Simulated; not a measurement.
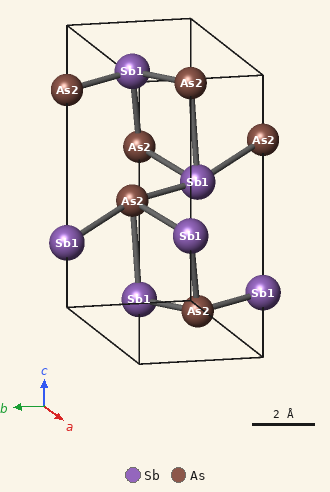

**Figure 1.** The structure as given in the input (ball-and-stick view of the cell 3 times as large as that of the calculation, set on its symmetry axes, seen at an oblique angle; atoms are numbered from 1 in the order of the input). An atom can appear more than once, as a periodic image. Near neighbours in the periodic cell (some may lie outside the picture): Sb has 6 As at 2.73 to 3.30 Å; As has 6 Sb at 2.73 to 3.30 Å.

SbAs: geometry relaxation

SbAs (2 atoms in the cell), computed with DFT, PBE, PAW with the program's default frozen-core files, scalar-relativistic, no spin polarisation.

The structure derives from a Materials Project entry. It belongs to a series of runs on one base structure; here: cell and atoms relaxed, PAW files. Figures and captions count atoms from 1; the log counts them from 0 in places.

What the program printed:
```
Engine: dft, aarch64-unknown-linux-gnu
Pseudopotentials: kind: paw
Pseudopotential: Sb, paw, valence charge 15, recommended cutoff 420 eV (normal), Sb.paw
Pseudopotential: As, paw, valence charge 15, recommended cutoff 420 eV (normal), As.paw
Functional definition: PBE
  parameter kappa = 0.804
  parameter beta = 0.06672455060314922
  exchange = pbe_x(kappa = kappa, mu = beta*pi^2/3)
  correlation = pbe_c(beta = beta)
Crystal: 2 atoms, lattice volume = 53.197 Å³
Basis set: ecut = 420 eV, 1027 PW (Γ), exchange–correlation on 60×60×60 points (8 copies of the dense FFT grid, shifted against one another)
Bands: 19, of which v1, the nominal top of the filled ones, is band 15 counted from 1 (14 counted from 0)
Symmetry: 6 space group operations
Space group: R3m (ITA 160), of the structure as read, at distance tolerance 3.8e-5 Å
k-points: 189 of 1728 (time reversal used)
Non-local potential: Sb, projectors of the file, l = 0: 2, l = 1: 2, l = 2: 2, l = 3: 2
Non-local potential: As, projectors of the file, l = 0: 2, l = 1: 2, l = 2: 3, l = 3: 1
PAW form: soft (Blöchl's): semilocal exchange-correlation on the pseudo side does not see the compensation charge
PAW one-centre angular grid: Sb, 590 points (default); XC on 64 Gauss nodes
PAW one-centre angular grid: As, 590 points (default); XC on 64 Gauss nodes
Initial density: superposition of atomic densities (neutral atoms: chi_scale 0, normalization atom), corrected by the library's trained network
Initial wavefunctions: pseudopotential atomic-orbital guess
Functional: x = pbe(κ = 0.804, μ = 0.2195149727645171), c = pbe(β = 0.06672455060314922)
SCF iter   1: F=—  HF=-11340.640015 eV  |F-HF|=—  |Δ(HF+E_count)|=         —  Δρ=2.10e-3  dr2=3.34e-3  ethr=1.77e-3  ⟨swp⟩=6.0  Hψ=18167  notcnv=0
preconditioner: auto → Kerker (q_TF=auto, 2.480 Å⁻¹)  [metal: Δε(μ)=0.018 eV  Ē_g=9.230 eV  σ=0.050 eV  W_gap=0.09  n_scr=14 (ndim 8)  ℏωp=16.1 eV  f_vac=0.006  D(μ)=0.22/eV (n_scr^D=0)]
SCF iter   2: F=—  HF=-11340.638582 eV  |F-HF|=—  |Δ(HF+E_count)|=   1.43e-3  Δρ=1.06e-3  dr2=7.52e-4  ethr=1.11e-5  ⟨swp⟩=2.8  Hψ=7751  notcnv=0
SCF iter   3: F=—  HF=-11340.638586 eV  |F-HF|=—  |Δ(HF+E_count)|=   3.94e-6  Δρ=2.86e-4  dr2=5.21e-5  ethr=2.51e-6  ⟨swp⟩=3.0  Hψ=6436  notcnv=0
SCF iter   4: F=—  HF=-11340.638576 eV  |F-HF|=—  |Δ(HF+E_count)|=   9.88e-6  Δρ=1.33e-4  dr2=1.31e-5  ethr=1.74e-7  ⟨swp⟩=2.0  Hψ=6428  notcnv=0
SCF iter   5: F=—  HF=-11340.638577 eV  |F-HF|=—  |Δ(HF+E_count)|=   9.49e-7  Δρ=5.61e-5  dr2=3.11e-6  ethr=4.37e-8  ⟨swp⟩=3.0  Hψ=6444  notcnv=0
SCF iter   6: F=—  HF=-11340.638578 eV  |F-HF|=—  |Δ(HF+E_count)|=   3.72e-7  Δρ=2.15e-5  dr2=3.78e-7  ethr=1.04e-8  ⟨swp⟩=2.1  Hψ=4658  notcnv=0
SCF iter   7: F=-11340.638578 eV  HF=-11340.638578 eV  |F-HF|=1.57e-9  |Δ(HF+E_count)|=   1.30e-7  Δρ=6.49e-6  dr2=3.25e-8  ethr=3.33e-10  ⟨swp⟩=5.0  Hψ=13308  notcnv=0
SCF 1 converged in 7 iterations: F = -11340.638578 eV  dr2 = 3.25e-8
  greatest PAW one-centre occupation: 0.999 electrons in one spin orbital (limit 2), on the As atom at site 1 (counted from 0), in its partial waves of l = 2
relax step   1: F+E_penalty+E_count = -11340.63857781 eV  Δ(F+E_penalty+E_count) = +0.000e0 eV  max|allowed force component| = 1.721e-1 eV/Å  Δτ_max = 0.0000 Å  P = +1.183 GPa  Ω = 53.197 Å³  (7 SCF iters, dr2 threshold 1.00e-7 eV, accepted)
Crystal: 2 atoms, lattice volume = 54.545 Å³
Basis set: ecut = 420 eV, 1045 PW (Γ), exchange–correlation on 60×60×60 points (8 copies of the dense FFT grid, shifted against one another)
Initial density: handed on by an earlier stage of this run
Initial wavefunctions: those handed on with the density
iter 1 solved again at ethr=5.04e-6 eV; its pass at ethr=3.10e-3 eV (dr2=1.51e-3 eV) is discarded
SCF iter   1: F=—  HF=-11340.639704 eV  |F-HF|=—  |Δ(HF+E_count)|=         —  Δρ=1.58e-3  dr2=1.44e-3  ethr=5.04e-6  ⟨swp⟩=2.0  Hψ=22309  notcnv=0
preconditioner: auto → Kerker (q_TF=auto, 2.470 Å⁻¹)  [metal: Δε(μ)=0.057 eV  Ē_g=9.063 eV  σ=0.050 eV  W_gap=0.26  n_scr=14 (ndim 8)  ℏωp=15.9 eV  f_vac=0.007  D(μ)=0.20/eV (n_scr^D=0)]
SCF iter   2: F=—  HF=-11340.639561 eV  |F-HF|=—  |Δ(HF+E_count)|=   1.43e-4  Δρ=1.01e-3  dr2=6.74e-4  ethr=4.79e-6  ⟨swp⟩=1.0  Hψ=3591  notcnv=0
SCF iter   3: F=—  HF=-11340.639466 eV  |F-HF|=—  |Δ(HF+E_count)|=   9.50e-5  Δρ=2.25e-4  dr2=4.62e-5  ethr=2.25e-6  ⟨swp⟩=2.9  Hψ=6492  notcnv=0
SCF iter   4: F=—  HF=-11340.639454 eV  |F-HF|=—  |Δ(HF+E_count)|=   1.24e-5  Δρ=1.45e-4  dr2=1.26e-5  ethr=1.54e-7  ⟨swp⟩=2.0  Hψ=6428  notcnv=0
SCF iter   5: F=—  HF=-11340.639463 eV  |F-HF|=—  |Δ(HF+E_count)|=   9.21e-6  Δρ=3.29e-5  dr2=6.80e-7  ethr=4.19e-8  ⟨swp⟩=2.0  Hψ=4497  notcnv=0
SCF iter   6: F=-11340.639464 eV  HF=-11340.639464 eV  |F-HF|=6.52e-8  |Δ(HF+E_count)|=   1.06e-6  Δρ=8.67e-6  dr2=3.81e-8  ethr=6.67e-10  ⟨swp⟩=5.0  Hψ=12603  notcnv=0
SCF 2 converged in 6 iterations: F = -11340.639464 eV  dr2 = 3.81e-8
relax step   2: F+E_penalty+E_count = -11340.63946433 eV  Δ(F+E_penalty+E_count) = -8.865e-4 eV  max|allowed force component| = 1.728e-1 eV/Å  Δτ_max = 0.0193 Å  P = -1.057 GPa  Ω = 54.545 Å³  energy of the carried Pulay correction = -2.430e-4 eV  (6 SCF iters, dr2 threshold 2.00e-7 eV, accepted)
Crystal: 2 atoms, lattice volume = 53.971 Å³
Basis set: ecut = 420 eV, 1033 PW (Γ), exchange–correlation on 60×60×60 points (8 copies of the dense FFT grid, shifted against one another)
iter 1 solved again at ethr=1.39e-6 eV; its pass at ethr=3.10e-3 eV (dr2=4.18e-4 eV) is discarded
SCF iter   1: F=—  HF=-11340.643661 eV  |F-HF|=—  |Δ(HF+E_count)|=         —  Δρ=7.47e-4  dr2=3.31e-4  ethr=1.39e-6  ⟨swp⟩=2.3  Hψ=21594  notcnv=0
preconditioner: auto → Kerker (q_TF=auto, 2.474 Å⁻¹)  [metal: Δε(μ)=0.021 eV  Ē_g=9.139 eV  σ=0.050 eV  W_gap=0.10  n_scr=14 (ndim 8)  ℏωp=16.0 eV  f_vac=0.004  D(μ)=0.17/eV (n_scr^D=0)]
SCF iter   2: F=—  HF=-11340.643621 eV  |F-HF|=—  |Δ(HF+E_count)|=   4.03e-5  Δρ=4.77e-4  dr2=1.56e-4  ethr=1.10e-6  ⟨swp⟩=1.0  Hψ=3591  notcnv=0
SCF iter   3: F=—  HF=-11340.643592 eV  |F-HF|=—  |Δ(HF+E_count)|=   2.83e-5  Δρ=1.02e-4  dr2=8.34e-6  ethr=5.20e-7  ⟨swp⟩=3.0  Hψ=6429  notcnv=0
SCF iter   4: F=—  HF=-11340.643589 eV  |F-HF|=—  |Δ(HF+E_count)|=   3.30e-6  Δρ=6.91e-5  dr2=2.54e-6  ethr=2.78e-8  ⟨swp⟩=2.0  Hψ=6428  notcnv=0
SCF iter   5: F=-11340.643591 eV  HF=-11340.643591 eV  |F-HF|=1.58e-7  |Δ(HF+E_count)|=   1.63e-6  Δρ=1.52e-5  dr2=1.55e-7  ethr=6.67e-10  ⟨swp⟩=3.6  Hψ=14580  notcnv=0
SCF 3 converged in 5 iterations: F = -11340.643591 eV  dr2 = 1.55e-7
relax step   3: F+E_penalty+E_count = -11340.64359081 eV  Δ(F+E_penalty+E_count) = -4.126e-3 eV  max|allowed force component| = 1.594e-2 eV/Å  Δτ_max = 0.0107 Å  P = -0.159 GPa  Ω = 53.971 Å³  energy of the carried Pulay correction = -1.403e-4 eV  (5 SCF iters, dr2 threshold 2.00e-7 eV, accepted)
Crystal: 2 atoms, lattice volume = 53.707 Å³
iter 1 solved again at ethr=1.11e-7 eV; its pass at ethr=3.10e-3 eV (dr2=3.34e-5 eV) is discarded
SCF iter   1: F=—  HF=-11340.643888 eV  |F-HF|=—  |Δ(HF+E_count)|=         —  Δρ=2.79e-4  dr2=2.95e-5  ethr=1.11e-7  ⟨swp⟩=3.0  Hψ=22107  notcnv=0
preconditioner: auto → Kerker (q_TF=auto, 2.476 Å⁻¹)  [metal: Δε(μ)=0.032 eV  Ē_g=9.153 eV  σ=0.050 eV  W_gap=0.16  n_scr=14 (ndim 8)  ℏωp=16.0 eV  f_vac=0.004  D(μ)=0.18/eV (n_scr^D=0)]
SCF iter   2: F=—  HF=-11340.643884 eV  |F-HF|=—  |Δ(HF+E_count)|=   3.26e-6  Δρ=1.64e-4  dr2=1.06e-5  ethr=9.82e-8  ⟨swp⟩=1.0  Hψ=3591  notcnv=0
SCF iter   3: F=—  HF=-11340.643884 eV  |F-HF|=—  |Δ(HF+E_count)|=   4.60e-7  Δρ=2.13e-5  dr2=3.05e-7  ethr=3.55e-8  ⟨swp⟩=3.0  Hψ=6441  notcnv=0
SCF iter   4: F=-11340.643884 eV  HF=-11340.643884 eV  |F-HF|=1.42e-8  |Δ(HF+E_count)|=   1.11e-7  Δρ=5.92e-6  dr2=3.05e-8  ethr=2.26e-10  ⟨swp⟩=5.0  Hψ=13435  notcnv=0
SCF 4 converged in 4 iterations: F = -11340.643884 eV  dr2 = 3.05e-8
relax step   4: F+E_penalty+E_count = -11340.64388396 eV  Δ(F+E_penalty+E_count) = -2.931e-4 eV  max|allowed force component| = 7.706e-3 eV/Å  Δτ_max = 0.0049 Å  P = -0.057 GPa  Ω = 53.707 Å³  energy of the carried Pulay correction = -9.263e-5 eV  (4 SCF iters, dr2 threshold 6.78e-8 eV, accepted)
Crystal: 2 atoms, lattice volume = 53.599 Å³
Basis set: ecut = 420 eV, 1015 PW (Γ), exchange–correlation on 60×60×60 points (8 copies of the dense FFT grid, shifted against one another)
iter 1 solved again at ethr=1.80e-8 eV; its pass at ethr=3.10e-3 eV (dr2=5.41e-6 eV) is discarded
SCF iter   1: F=—  HF=-11340.643945 eV  |F-HF|=—  |Δ(HF+E_count)|=         —  Δρ=9.83e-5  dr2=4.01e-6  ethr=1.80e-8  ⟨swp⟩=3.0  Hψ=22841  notcnv=0
preconditioner: auto → Kerker (q_TF=auto, 2.477 Å⁻¹)  [metal: Δε(μ)=0.042 eV  Ē_g=9.161 eV  σ=0.050 eV  W_gap=0.21  n_scr=14 (ndim 8)  ℏωp=16.0 eV  f_vac=0.004  D(μ)=0.17/eV (n_scr^D=0)]
SCF iter   2: F=—  HF=-11340.643945 eV  |F-HF|=—  |Δ(HF+E_count)|=   3.54e-7  Δρ=6.05e-5  dr2=1.72e-6  ethr=1.34e-8  ⟨swp⟩=1.0  Hψ=3591  notcnv=0
SCF iter   3: F=—  HF=-11340.643945 eV  |F-HF|=—  |Δ(HF+E_count)|=   9.92e-8  Δρ=1.05e-5  dr2=1.12e-7  ethr=5.73e-9  ⟨swp⟩=2.6  Hψ=4431  notcnv=0
SCF iter   4: F=-11340.643945 eV  HF=-11340.643945 eV  |F-HF|=1.31e-9  |Δ(HF+E_count)|=   1.81e-8  Δρ=2.67e-6  dr2=6.04e-9  ethr=1.08e-10  ⟨swp⟩=5.0  Hψ=13307  notcnv=0
SCF 5 converged in 4 iterations: F = -11340.643945 eV  dr2 = 6.04e-9
relax step   5: F+E_penalty+E_count = -11340.64394500 eV  Δ(F+E_penalty+E_count) = -6.104e-5 eV  max|allowed force component| = 9.783e-4 eV/Å  Δτ_max = 0.0009 Å  P = +0.005 GPa  Ω = 53.599 Å³  energy of the carried Pulay correction = -7.315e-5 eV  (4 SCF iters, dr2 threshold 3.23e-8 eV, accepted)
Initial wavefunctions: pseudopotential atomic-orbital guess (no wavefunctions were taken with the density)
iter 1 solved again at ethr=1.34e-7 eV; its pass at ethr=3.10e-3 eV (dr2=4.01e-5 eV) is discarded
SCF iter   1: F=—  HF=-11340.644017 eV  |F-HF|=—  |Δ(HF+E_count)|=         —  Δρ=1.58e-5  dr2=1.86e-8  ethr=1.34e-7  ⟨swp⟩=3.0  Hψ=26691  notcnv=0
eigensolver tolerance schedule: the retry pair's looser diagonalisation over-reported the residual by 2153.32 of it (diagonalisation noise at 0.10 of the residual, at the tolerance the schedule requests for it); recorded, not acted on — ethr = c·dr2/N_el stays at c = 1.0e-1
SCF iter   2: F=—  HF=-11340.644017 eV  |F-HF|=—  |Δ(HF+E_count)|=   3.06e-8  Δρ=8.39e-6  dr2=7.17e-9  ethr=6.20e-11  ⟨swp⟩=2.5  Hψ=6721  notcnv=0
SCF iter   3: F=—  HF=-11340.644017 eV  |F-HF|=—  |Δ(HF+E_count)|=   1.74e-7  Δρ=2.69e-6  dr2=1.59e-9  ethr=2.39e-11  ⟨swp⟩=2.0  Hψ=4537  notcnv=0
SCF iter   4: F=—  HF=-11340.644017 eV  |F-HF|=—  |Δ(HF+E_count)|=   1.30e-8  Δρ=6.59e-7  dr2=2.72e-10  ethr=5.31e-12  ⟨swp⟩=2.0  Hψ=6428  notcnv=0
SCF iter   5: F=—  HF=-11340.644017 eV  |F-HF|=—  |Δ(HF+E_count)|=  7.79e-10  Δρ=2.14e-7  dr2=2.74e-11  ethr=1.00e-12  ⟨swp⟩=2.9  Hψ=6469  notcnv=0
SCF iter   6: F=-11340.644017 eV  HF=-11340.644017 eV  |F-HF|=1.82e-12  |Δ(HF+E_count)|=  3.64e-12  Δρ=9.04e-8  dr2=5.37e-12  ethr=1.00e-12  ⟨swp⟩=6.0  Hψ=14485  notcnv=0
SCF 6 converged in 6 iterations: F = -11340.644017 eV  dr2 = 5.37e-12
relax step   6: F+E_penalty+E_count = -11340.64401699 eV  Δ(F+E_penalty+E_count) = -7.199e-5 eV  max|allowed force component| = 9.731e-4 eV/Å  Δτ_max = 0.0000 Å  P = +0.004 GPa  Ω = 53.599 Å³  stress off target by 1.21e-2 GPa  SCF on the basis re-selected at this cell (its energy is not comparable with the rows above)  (6 SCF iters)
```

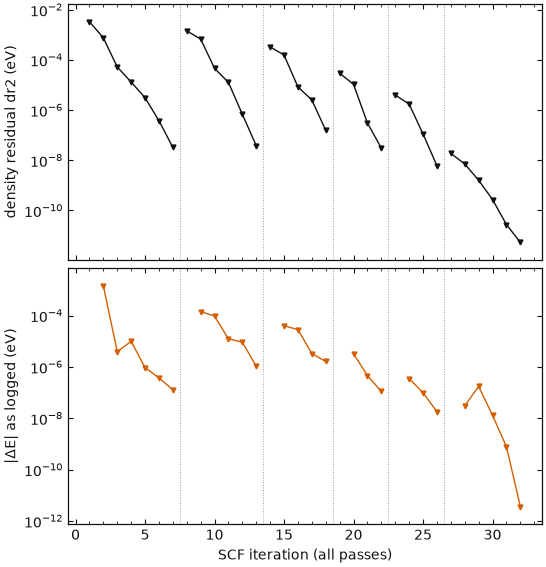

**Figure 2.** Convergence of the self-consistent field: density residual dr2 and size of the energy change against the SCF iteration. The dotted lines part the SCF passes of the relaxation: geometry steps, rejected trials and re-solves on a re-selected basis. The 6 passes take 4 to 7 iterations each, 32 in all.

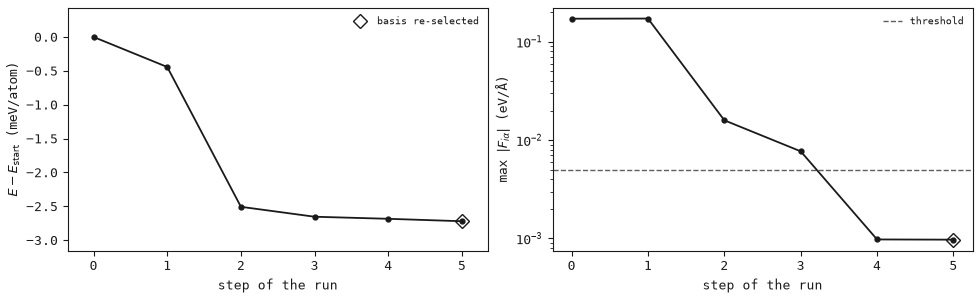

**Figure 3.** Progress of the relaxation, step by step (the first geometry is step 0 here and step 1 in the log).

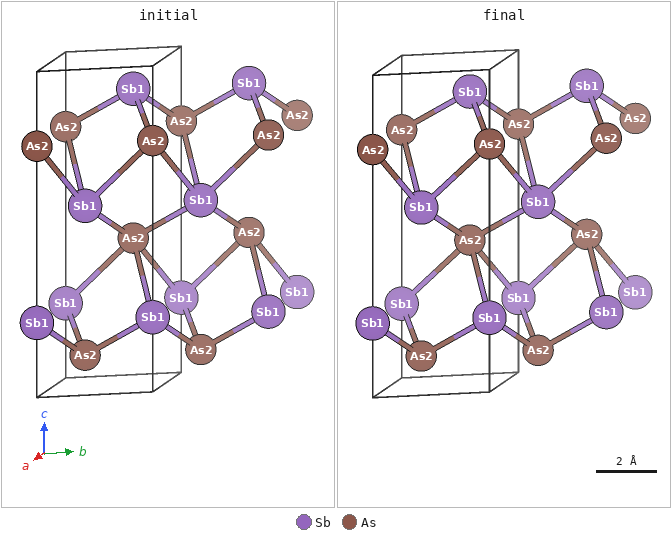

**Figure 4.** Before (left) and after (right) the relaxation, at one scale (ball-and-stick view of the cell 3 times as large as that of the calculation, set on its symmetry axes, repeated 1 × 2 × 1, seen slightly off an axis). After 4 geometry steps the energy has fallen by 2.7 meV per atom. Largest force component: 0.17 eV/Å at the start, 0.00097 eV/Å at the end. Pressure: 1.18 GPa at the start and 0.00 GPa at the end. The largest moves relative to the cell, 0.014 Å, are those of Sb1 and As2. Largest moves by element: As 0.014 Å, Sb 0.014 Å. Cell: a = b 4.065 → 4.103 Å (+0.9 %), c 11.150 → 11.029 Å (−1.1 %). Volume +0.8 %. Among the contacts that change: Sb1–As2 2.729 → 2.754 Å. The space group stays R3m (No. 160). A last SCF at the same geometry on a re-selected plane-wave basis shifts the energy by next to nothing (0.0 meV per atom). (Atoms are counted from 1 in the order of the input.)

```
basis re-selected at this cell: Δ(F+E_penalty+E_count) = -7.199e-5 eV, ΔP = -0.001 GPa vs the last step (what re-selecting the basis moved, of the pressure what is left beyond the Pulay correction that the steps carried, after the strain that the cell walked since its last selection, with what the two solves' SCF thresholds leave and, on support functions, any second-order correction that the steps lacked; it is no measure of the basis error at this ecutwfc). This SCF's stress stands 1.21e-2 GPa from its target on what of the cell is left free (relax.cell.stress_tol is 5.00e-2 GPa) and its largest allowed force component is 9.73e-4 eV/Å (relax.f_tol is 5.00e-3 eV/Å): within both
SCF converged after 6 iterations
Free energy (F): -11340.644017 eV
Harris-Foulkes:  -11340.644017 eV  (|F-HF|=1.82e-12)
Internal energy: -11340.642518 eV  (E = F + TS)
E sigma→0 (E₀):  -11340.643267 eV
Entropy (-TS):   -0.001499 eV (-0.750 meV/atom)
Fermi energy:    9.740730 eV
--- Per-component energies (eV) ---
  E_band       = -417.539412
  E_kinetic    = 308.457948
  E_local      = -3354.826516  (includes V_loc(G=0)·N_el)
  E_nonlocal   = -308.924823
  E_hartree    = 1686.676534
  E_xc         = -217.285333
  E_vxc        = -174.912537  (∫ρ·V_xc dr)
  E_paw        = -6409.513200  (= ΣΔE_a)
  E_vpaw       = -260.686570  (= ΣTr[D̂ρ^β])
  E_aug_tail   = 0.000007  (compensation charges beyond the density's cutoff)
  E_ewald      = -3045.227135
  E_smearing   = -0.001499  (= −TS)
  E_closure    = 0.000000  (closes the sum)
  Σ components = -11340.644017   (vs F -11340.644017, Δ=0.00e0)
--- Forces (eV/Å), atoms counted from 1 ---
  atom   1  Sb    -0.00000000     0.00000000     0.00097306
  atom   2  As     0.00000000    -0.00000000    -0.00097306
  max |Σ_I F_I| component: 7.15e-9 eV/Å
--- Stress (GPa, compression-positive) ---
        0.012137       0.000000      -0.000000
        0.000000       0.012137      -0.000000
       -0.000000      -0.000000      -0.011853
  P = ⅓ Tr σ = 0.0041 GPa (0.041 kbar)
--- Relaxed structure (5 steps of the walk, 5 accepted, 1 SCFs on fresh bases) ---
  F+E_penalty+E_count = -11340.64401699 eV   max|allowed force component| = 9.731e-4 eV/Å   (the final SCF, on the basis selected at the relaxed cell)
  cell:  # Å, volume = 53.5994 Å³
    - [2.0515495814274205, 1.1844627031094712, 3.6762496876624415]
    - [-2.0515495814274205, 1.1844627031094712, 3.6762496876624415]
    - [9.415530020317522e-34, -2.3689254061694847, 3.6762496876783763]
  atoms:
    - { symbol: Sb, position: [0.7696188936130014, 0.7696188936130014, 0.7696188936130015] }
    - { symbol: As, position: [0.23038310638699844, 0.23038310638699844, 0.23038310638699852] }
```

Trajectory as extended XYZ (Å, eV, eV/Å), 6 frames, from step=1 to step=6:
```
2
Lattice="2.0327 1.1736 3.7166 -2.0327 1.1736 3.7166 0.0000 -2.3472 3.7166" Properties=species:S:1:pos:R:3:forces:R:3 step=1 energy=-11340.63858 pressure_GPa=1.18
Sb    0.0000    0.0000    8.5954    0.0000   0.0000  -0.1721
As    0.0000    0.0000    2.5544    0.0000   0.0000   0.1721
2
Lattice="2.0571 1.1877 3.7209 -2.0571 1.1877 3.7209 0.0000 -2.3753 3.7209" Properties=species:S:1:pos:R:3:forces:R:3 step=2 energy=-11340.63946 pressure_GPa=-1.06
Sb    0.0000    0.0000    8.5861    0.0000   0.0000   0.1728
As    0.0000    0.0000    2.5767    0.0000   0.0000  -0.1728
2
Lattice="2.0528 1.1852 3.6971 -2.0528 1.1852 3.6971 0.0000 -2.3704 3.6971" Properties=species:S:1:pos:R:3:forces:R:3 step=3 energy=-11340.64359 pressure_GPa=-0.16
Sb    0.0000    0.0000    8.5419    0.0000   0.0000  -0.0159
As    0.0000    0.0000    2.5495    0.0000   0.0000   0.0159
2
Lattice="2.0512 1.1842 3.6851 -2.0512 1.1842 3.6851 0.0000 -2.3685 3.6851" Properties=species:S:1:pos:R:3:forces:R:3 step=4 energy=-11340.64388 pressure_GPa=-0.06
Sb    0.0000    0.0000    8.5092    0.0000   0.0000   0.0077
As    0.0000    0.0000    2.5460    0.0000   0.0000  -0.0077
2
Lattice="2.0516 1.1845 3.6763 -2.0516 1.1845 3.6763 0.0000 -2.3689 3.6763" Properties=species:S:1:pos:R:3:forces:R:3 step=5 energy=-11340.64394 pressure_GPa=0.01
Sb    0.0000    0.0000    8.4879    0.0000   0.0000   0.0010
As    0.0000    0.0000    2.5408    0.0000   0.0000  -0.0010
2
Lattice="2.0516 1.1845 3.6763 -2.0516 1.1845 3.6763 0.0000 -2.3689 3.6763" Properties=species:S:1:pos:R:3:forces:R:3 step=6 energy=-11340.64402 pressure_GPa=0.00
Sb    0.0000    0.0000    8.4879    0.0000   0.0000   0.0010
As    0.0000    0.0000    2.5408    0.0000   0.0000  -0.0010
```

The run was set up as follows.

Input:
```yaml
crystal:
  lattice:
    - [2.0327141219, 1.1735880455, 3.7165943]
    - [-2.0327141219, 1.1735880455, 3.7165943]
    - [0.0, -2.3471760909, 3.7165943]
  atoms:
    - { symbol: Sb, position: [0.77090159, 0.77090159, 0.77090159] }
    - { symbol: As, position: [0.22910041, 0.22910041, 0.22910041] }
kpoints:
  mp_grid: { grid: [12, 12, 12] }
scf:
  occupations: { method: fermi_dirac, width: 0.05 }
hamiltonian:
  xc: pbe
  pseudopotentials: { kind: paw }
output:
  forces: true
  stress: true
relax:
  f_tol: 0.005
  max_steps: 50
  cell: {}
```

Run as:
```bash
dft run input.yaml --threads 1 --pin off --max-ram 2048MiB --backend cpu --events-out ev --progress --plain --runs-dir out
```

Results in brief:

- outcome: converged
- space group (tolerance 0.01 Å): R3m (160)
- electrons treated: 30
- free energy: −11340.6440 eV
- Fermi energy: 9.741 eV
- pressure: 0.00 GPa
- final volume: 53.60 Å³
- largest force (length of the vector) at the end: 0.001 eV/Å
- final cell: a = 4.373 Å, b = 4.373 Å, c = 4.373 Å, α = 55.95°, β = 55.95°, γ = 55.95°
- hardware: 1 thread of Arm Neoverse V1, 112 GiB of memory available, shared host
- wall time: 1.8 min
- peak memory: 0.5 GiB
